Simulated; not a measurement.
# TiO₂: p-type power factor against doping

TiO₂ (space group C2/m, No. 12), with a = 14.116 Å, b = 2.948 Å, c = 4.710 Å and β = 91.3°, at 600 K. The bands were computed in the unnamed code with PBEsol on 8 × 6 × 8 k-points. Transport follows from them with one relaxation time τ for all states and with bands that stay as they are when carriers are added. The cell was relaxed with the same functional.

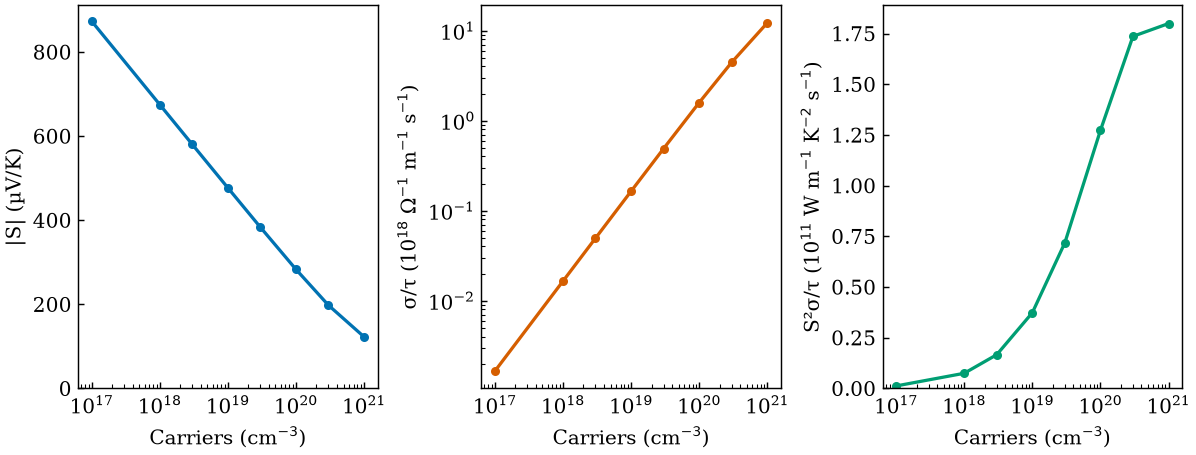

|S| falls with doping while the conductivity rises, so their combination S²σ has a best doping. Here S²σ/τ still rises at 10²¹ cm⁻³, the heaviest doping shown, where |S| is 123 µV/K. To turn this into a power factor one needs τ, which these bands don't give: with τ = 10 fs it would be 18 µW cm⁻¹ K⁻². Whether the crystal can be doped that far is another question. TiO₂ usually takes another structure.

Wall times in the study that this comes from, which may hold more runs than are used here (unnamed code, PBEsol, TiO2, 9 atoms, cutoff 600 eV), all on 4 threads of Arm Neoverse V2, shared host:

| run | k-mesh | dense mesh | runs | wall time |
| --- | --- | --- | --- | --- |
| SCF | 6×4×6 | – | 1 | 13 s |
| cell relaxation | 8×6×8 | – | 2 | 63 s to 4.8 min each |
| SCF, dense-mesh levels and bands, from a saved state | 8×6×8 | 8×6×8 | 1 | 34 s |
| SCF and states at listed k-points, from a saved state | 8×6×8 | – | 3 | 19 to 44 s each |

Each time is that of one step. Some steps read the files of earlier runs, which need not all be listed here.
